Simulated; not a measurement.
# AgCl: zone-centre modes as displacements

AgCl, orthorhombic, space group Cmcm (No. 63), with a = 3.663 Å, b = 10.629 Å and c = 3.767 Å. The arrows show how the atoms move in three of the vibrations at the zone centre; half a period later all arrows turn round. Modes computed with LDA by density-functional perturbation theory on 2 × 2 × 2 wavevectors (a plane-wave cutoff of 420 eV and 10 × 10 × 10 k-points), at the computed lattice constants.

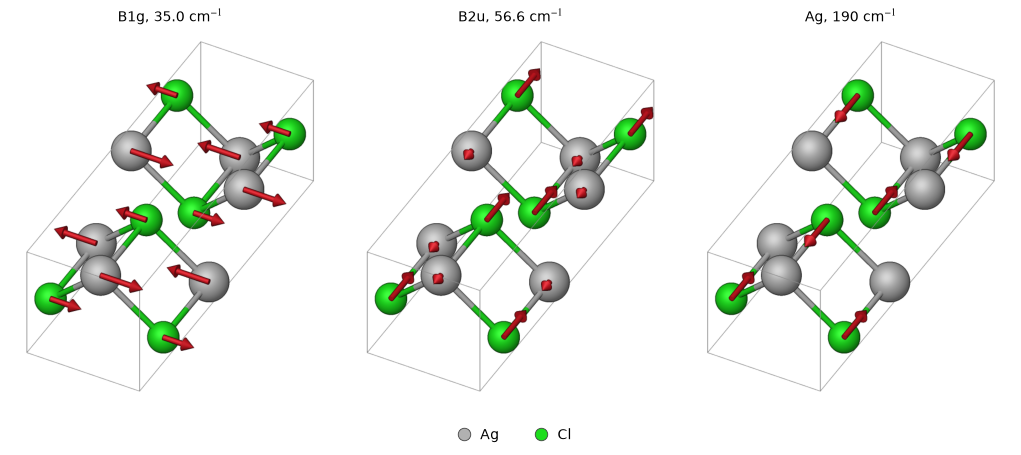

- The B1g mode at 35.0 cm⁻¹: Ag has 85 % of the kinetic energy. It absorbs no infrared light.
- The B2u mode at 56.6 cm⁻¹: Cl has 75 % of the kinetic energy. It absorbs infrared light.
- The Ag mode at 190 cm⁻¹: Cl has 97 % of the kinetic energy. It absorbs no infrared light.
- For polar vibrations these are the transverse frequencies; the longitudinal partner, which the crystal's own electric field lifts, lies higher.

Away from the zone centre this structure has imaginary frequencies with LDA, so it isn't stable at this level.

AgCl normally takes another structure (Fm3̄m).

Run time: 12 min on 4 threads of Arm Neoverse V2, shared host (DFPT phonons, LDA, AgCl, 4 atoms, k-mesh 10×10×10, cutoff 420 eV, q-mesh 2×2×2).
